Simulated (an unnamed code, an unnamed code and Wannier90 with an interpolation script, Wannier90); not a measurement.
# From a coarse GW mesh to bands everywhere: MgF2 (Sellaite), part 2 of 3

Aim: the G0W0 bands of MgF2 (Sellaite) along the symmetry lines, with the gap off the mesh.

unnamed code; PBE, Wannier functions and G0W0, plane waves, PAW. Known limits of the many-body steps: not at the basis limit.

So far. Step 2 (PBE bands): The gap is direct, at Γ.

## (4) Wannier functions by Wannier90 (F:2p Mg:3s) on 8×8×12

Localised functions give a small Hamiltonian that interpolates between mesh points at no cost.

This step: maximally localised Wannier functions from the overlaps of PBE states (plane waves, PAW).

Input file w.win:

```
num_iter = 1200
conv_tol = 1.0e-8
conv_window = 5
dis_num_iter = 4000
dis_conv_tol = 1.0e-8
dis_mix_ratio = 0.7
write_hr = true
use_ws_distance = false
num_print_cycles = 50
! dft wannier90 interface
! projections by site (counted from 0) and shell: 2 2P, 3 2P, 4 2P, 5 2P, 0 3S, 1 3S
! states of the run's bands (counted from 1): 1-32
num_bands = 32
num_wann  = 14
dis_win_min = -1.77
dis_win_max = 18.93
dis_froz_min = -1.77
dis_froz_max = 11.97
guiding_centres = true

begin unit_cell_cart
Ang
                    4.625                      0.0                      0.0
                      0.0                    4.625                      0.0
                      0.0                      0.0                    3.052
end unit_cell_cart

begin atoms_frac
Mg                       0.0                      0.0                      0.0
Mg                       0.5                      0.5                      0.5
F                      0.303                    0.303                      0.0
F                      0.197                    0.803                      0.5
F                      0.697                    0.697                      0.0
F                      0.803                    0.197                      0.5
end atoms_frac

mp_grid = 8 8 12

[... the mesh's points ...]
```

Run with:

```console
$ OMP_NUM_THREADS=1 mpirun -n 8 wannier90.x w > wannier90.x.log
```

Log:

```text
TEM
                                    ------

                              Lattice Vectors (Ang)
                    a_1     4.625000   0.000000   0.000000
                    a_2     0.000000   4.625000   0.000000
                    a_3     0.000000   0.000000   3.052000

                   Unit Cell Volume:      65.28419  (Ang^3)

                        Reciprocal-Space Vectors (Ang^-1)
                    b_1     1.358527   0.000000   0.000000
                    b_2     0.000000   1.358527   0.000000
                    b_3     0.000000   0.000000   2.058711

 *----------------------------------------------------------------------------*
 |   Site       Fractional Coordinate          Cartesian Coordinate (Ang)     |
 +----------------------------------------------------------------------------+
 | mg   1   0.00000   0.00000   0.00000   |    0.00000   0.00000   0.00000    |
 | mg   2   0.50000   0.50000   0.50000   |    2.31250   2.31250   1.52600    |
 | f    1   0.30300   0.30300   0.00000   |    1.40138   1.40138   0.00000    |
 | f    2   0.19700   0.80300   0.50000   |    0.91113   3.71388   1.52600    |
 | f    3   0.69700   0.69700   0.00000   |    3.22362   3.22362   0.00000    |
 | f    4   0.80300   0.19700   0.50000   |    3.71388   0.91113   1.52600    |
 *----------------------------------------------------------------------------*
                                ------------
                                K-POINT GRID
                                ------------

             Grid size =  8 x  8 x 12      Total points =  768

 *---------------------------------- MAIN ------------------------------------*
 |  Number of Wannier Functions               :                14             |
 |  Number of Objective Wannier Functions     :                14             |
 |  Number of input Bloch states              :                32             |
 |  Output verbosity (1=low, 5=high)          :                 1             |
 |  Timing Level (1=low, 5=high)              :                 1             |
 |  Optimisation (0=memory, 3=speed)          :                 3             |
 |  Length Unit                               :               Ang             |
 |  Post-processing setup (write *.nnkp)      :                 F             |
 |  Using Gamma-only branch of algorithms     :                 F             |
 *----------------------------------------------------------------------------*
 *------------------------------- WANNIERISE ---------------------------------*
 |  Total number of iterations                :              1200             |
 |  Number of CG steps before reset           :                 5             |
 |  Trial step length for line search         :             2.000             |
 |  Convergence tolerence                     :         0.100E-07             |
 |  Convergence window                        :                 5             |
 |  Iterations between writing output         :                50             |
 |  Iterations between backing up to disk     :               100             |
 |  Write r^2_nm to file                      :                 F             |
 |  Write xyz WF centres to file              :                 F             |
 |  Write on-site energies <0n|H|0n> to file  :                 F             |
 |  Use guiding centre to control phases      :                 T             |
 |  Use phases for initial projections        :                 F             |
 |  Iterations before starting guiding centres:                 0             |
 |  Iterations between using guiding centres  :                 1             |
 *----------------------------------------------------------------------------*
 *------------------------------- DISENTANGLE --------------------------------*
 |  Using band disentanglement                :                 T             |
 |  Total number of iterations                :              4000             |
 |  Mixing ratio                              :             0.700             |
 |  Convergence tolerence                     :         1.000E-08             |
 |  Convergence window                        :                 3             |
 *----------------------------------------------------------------------------*
 *-------------------------------- PLOTTING ----------------------------------*
 |  Plotting Hamiltonian in WF basis          :                 T             |
 *----------------------------------------------------------------------------*

 *---------------------------------- K-MESH ----------------------------------*
 +----------------------------------------------------------------------------+
 |                    Distance to Nearest-Neighbour Shells                    |
 |                    ------------------------------------                    |
 |          Shell             Distance (Ang^-1)          Multiplicity         |
 |          -----             -----------------          ------------         |
 |             1                   0.169816                      4            |
 |             2                   0.171559                      2            |
 |             3                   0.240156                      4            |
 |             4                   0.241392                      8            |
[...]
|                   Inner:   -1.77000  to   11.97000  (eV)                   |
 +----------------------------------------------------------------------------+
   Number of target bands to extract:   14

                   Unitarised projection of Wannier functions
                   ------------------------------------------
   A_mn = <psi_m|g_n> --> S = A.A^+ --> U = S^-1/2.A
   In dis_project... done
   Using an inner window (linner = T)
   In dis_proj_froz... done

                   Extraction of optimally-connected subspace
                   ------------------------------------------
 +---------------------------------------------------------------------+<-- DIS
 |  Iter     Omega_I(i-1)      Omega_I(i)      Delta (frac.)           |<-- DIS
 +---------------------------------------------------------------------+<-- DIS
       1      14.21669157      13.92442708       2.099E-02    <-- DIS
       2      13.96019592      13.81721880       1.035E-02    <-- DIS
       3      13.84907795      13.75734701       6.668E-03    <-- DIS
      50      13.50647143      13.50548708       7.288E-05    <-- DIS
     100      13.49141721      13.49128769       9.601E-06    <-- DIS
     150      13.48971189      13.48968897       1.699E-06    <-- DIS
     200      13.48950834      13.48950297       3.981E-07    <-- DIS
     250      13.48948284      13.48948129       1.146E-07    <-- DIS
     300      13.48947926      13.48947876       3.665E-08    <-- DIS
     350      13.48947863      13.48947847       1.221E-08    <-- DIS

             <<<      Delta < 1.000E-08  over  3 iterations     >>>
             <<< Disentanglement convergence criteria satisfied >>>

        Final Omega_I    13.48947845 (Ang^2)

 +----------------------------------------------------------------------------+

 Writing checkpoint file w.chk... done

 *------------------------------- WANNIERISE ---------------------------------*
 +--------------------------------------------------------------------+<-- CONV
 | Iter  Delta Spread     RMS Gradient      Spread (Ang^2)      Time  |<-- CONV
 +--------------------------------------------------------------------+<-- CONV

 ------------------------------------------------------------------------------
 Initial State
  WF centre and spread    1  (  1.415782,  1.415782,  0.000000 )     0.58835109
  WF centre and spread    2  (  1.398577,  1.399422,  0.000000 )     0.59578332
  WF centre and spread    3  (  1.399422,  1.398577, -0.000000 )     0.59578332
  WF centre and spread    4  (  0.896718,  3.728282,  1.526000 )     0.58835109
  WF centre and spread    5  (  0.913923,  3.711922,  1.526000 )     0.59578332
  WF centre and spread    6  (  0.913078,  3.711077,  1.526000 )     0.59578332
  WF centre and spread    7  (  3.209218,  3.209218,  0.000000 )     0.58835109
  WF centre and spread    8  (  3.226423,  3.225578,  0.000000 )     0.59578332
  WF centre and spread    9  (  3.225578,  3.226423,  0.000000 )     0.59578332
  WF centre and spread   10  (  3.728282,  0.896718,  1.526000 )     0.58835109
[...]
Sum of centres and spreads ( 30.062500, 30.062500, 10.682000 )    14.08431428

      0     0.141E+02     0.0000000000       14.0843142815       5.21  <-- CONV
        O_D=      0.0009463 O_OD=      0.5938895 O_TOT=     14.0843143 <-- SPRD
 ------------------------------------------------------------------------------
 Cycle:      1
[...]
Sum of centres and spreads ( 30.062500, 30.062500, 10.682000 )    14.04732869

      1    -0.370E-01     0.1022096816       14.0473286909       5.24  <-- CONV
        O_D=      0.0009903 O_OD=      0.5568599 O_TOT=     14.0473287 <-- SPRD
 Delta: O_D=  0.4397293E-04 O_OD= -0.3702956E-01 O_TOT= -0.3698559E-01 <-- DLTA
 ------------------------------------------------------------------------------
 Cycle:     50
[...]
Sum of centres and spreads ( 30.062500, 30.062500, 10.682000 )    13.94724143

     50    -0.429E-06     0.0005024601       13.9472414250       6.38  <-- CONV
        O_D=      0.0006070 O_OD=      0.4571560 O_TOT=     13.9472414 <-- SPRD
 Delta: O_D= -0.5312269E-07 O_OD= -0.3762542E-06 O_TOT= -0.4293769E-06 <-- DLTA
 ------------------------------------------------------------------------------

             <<<     Delta < 1.000E-08  over  5 iterations     >>>
             <<< Wannierisation convergence criteria satisfied >>>

 Final State
[...]
WF centre and spread   10  (  3.724549,  0.900451,  1.526000 )     0.55890721
  WF centre and spread   11  (  3.712308,  0.912097,  1.526000 )     0.56775270
  WF centre and spread   12  (  3.712903,  0.912692,  1.526000 )     0.56775270
  WF centre and spread   13  ( -0.000000,  0.000000,  0.000000 )     3.58479478
  WF centre and spread   14  (  2.312500,  2.312500,  1.526000 )     3.58479478
  Sum of centres and spreads ( 30.062500, 30.062500, 10.682000 )    13.94723998

         Spreads (Ang^2)       Omega I      =    13.489478453
        ================       Omega D      =     0.000606188
                               Omega OD     =     0.457155337
    Final Spread (Ang^2)       Omega Total  =    13.947239978
 ------------------------------------------------------------------------------

 Writing checkpoint file w.chk... done

 *---------------------------------------------------------------------------*
 |                               PLOTTING                                    |
 *---------------------------------------------------------------------------*

 All done: wannier90 exiting
```

This step gave:

```
gauge-invariant spread     : 13.49 Å²
diagonal spread            : 6.06e-4 Å²
off-diagonal spread        : 0.4572 Å²
total spread               : 13.95 Å²
disentanglement steps      : 362
r.m.s. interpolation error : 0.003771 eV
r.m.s. error near the gap  : 0.004648 eV
```

Near the gap the model misses directly solved bands by 4.6 meV r.m.s. and by 119 meV at most in the window tested. This tests the starting bands, not the corrections carried with them.

Wannier functions, by row:

```
function  x (Å)  y (Å)  z (Å)  spread (Å²)  nearest atom  distance (Å)
       1  1.412  1.412      0        0.559            F3         0.015
       2    1.4    1.4      0        0.568            F3         0.002
       3    1.4    1.4      0        0.568            F3         0.002
       4    0.9  3.725  1.526        0.559            F4         0.015
       5  0.913  3.713  1.526        0.568            F4         0.002
       6  0.912  3.712  1.526        0.568            F4         0.002
       7  3.213  3.213      0        0.559            F5         0.015
       8  3.225  3.225      0        0.568            F5         0.002
       9  3.225  3.225      0        0.568            F5         0.002
      10  3.725    0.9  1.526        0.559            F6         0.015
      11  3.712  0.912  1.526        0.568            F6         0.002
      12  3.713  0.913  1.526        0.568            F6         0.002
      13      0      0      0        3.585           Mg1             0
      14  2.312  2.312  1.526        3.585           Mg2             0
```

Frozen up to 9.53 eV; above it the model need not follow the bands. The electronic bands at the labelled points (eV, zero at the valence-band top):

```
    point  band 21  band 22  band 23  band 24  band 25  band 26
        Γ    -0.72    -0.32    -0.32     0.00     7.13    14.52
        X    -0.97    -0.97    -0.38    -0.38     9.79     9.79
        M    -0.94    -0.94    -0.77    -0.77    11.25    11.25
        Γ    -0.72    -0.32    -0.32     0.00     7.13    14.52
        Z    -1.15    -1.15    -0.85    -0.85    12.57    12.57
        R    -0.73    -0.73    -0.66    -0.66    13.74    13.74
        A    -0.61    -0.61    -0.48    -0.48    14.13    14.13
        Z    -1.15    -1.15    -0.85    -0.85    12.57    12.57
jump to X    -0.97    -0.97    -0.38    -0.38     9.79     9.79
        R    -0.73    -0.73    -0.66    -0.66    13.74    13.74
jump to M    -0.94    -0.94    -0.77    -0.77    11.25    11.25
        A    -0.61    -0.61    -0.48    -0.48    14.13    14.13
```

The same for Kohn-Sham, solved directly:

```
point  band 21  band 22  band 23  band 24  band 25  band 26
    Γ    -0.72    -0.32    -0.32     0.00     7.13    12.29
    X    -0.97    -0.97    -0.38    -0.38     9.54     9.54
    M    -0.94    -0.94    -0.77    -0.77    11.25    11.25
    Γ    -0.72    -0.32    -0.32     0.00     7.13    12.29
    Z    -1.15    -1.15    -0.85    -0.85    11.87    11.87
    R    -0.73    -0.73    -0.66    -0.66    12.78    12.78
    A    -0.61    -0.61    -0.48    -0.48    13.35    13.35
    Z    -1.15    -1.15    -0.85    -0.85    11.87    11.87
    X    -0.97    -0.97    -0.38    -0.38     9.54     9.54
    R    -0.73    -0.73    -0.66    -0.66    12.78    12.78
    M    -0.94    -0.94    -0.77    -0.77    11.25    11.25
    A    -0.61    -0.61    -0.48    -0.48    13.35    13.35
```

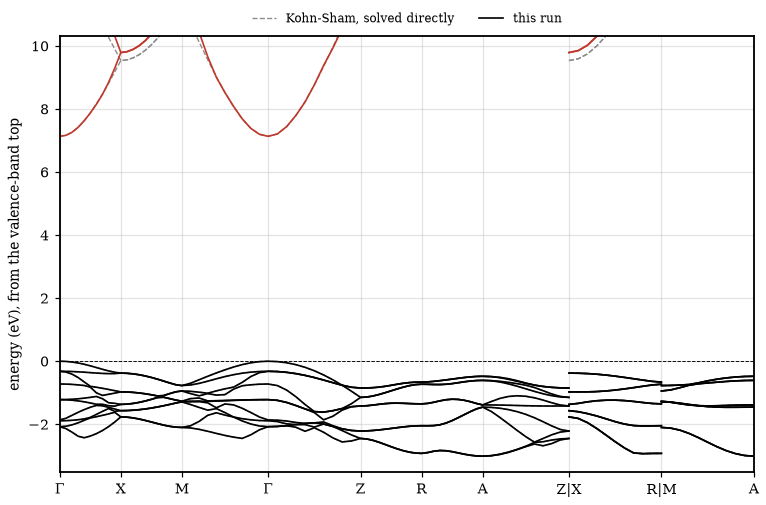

Electronic bands along the path; lines of filled and empty bands in two colours; dashed: Kohn-Sham, solved directly.

[end of part 2 of 3]

[Paths, hosts, dates, memory and timing lines, banners, echoed tables and standing remarks are left out of the program output.]

[Logs are printed without paths, hosts, clocks, repeated set-up lines and the standing remarks that a program may print on its own settings, such as how far it seeks lower states.]

[Runs of the session that timed out or met a known fault of the program may be left out.]

[Hosts, paths, dates, database ids (printed as entryN), source tags and the programs' standing remarks are cut or masked in the printed files.]
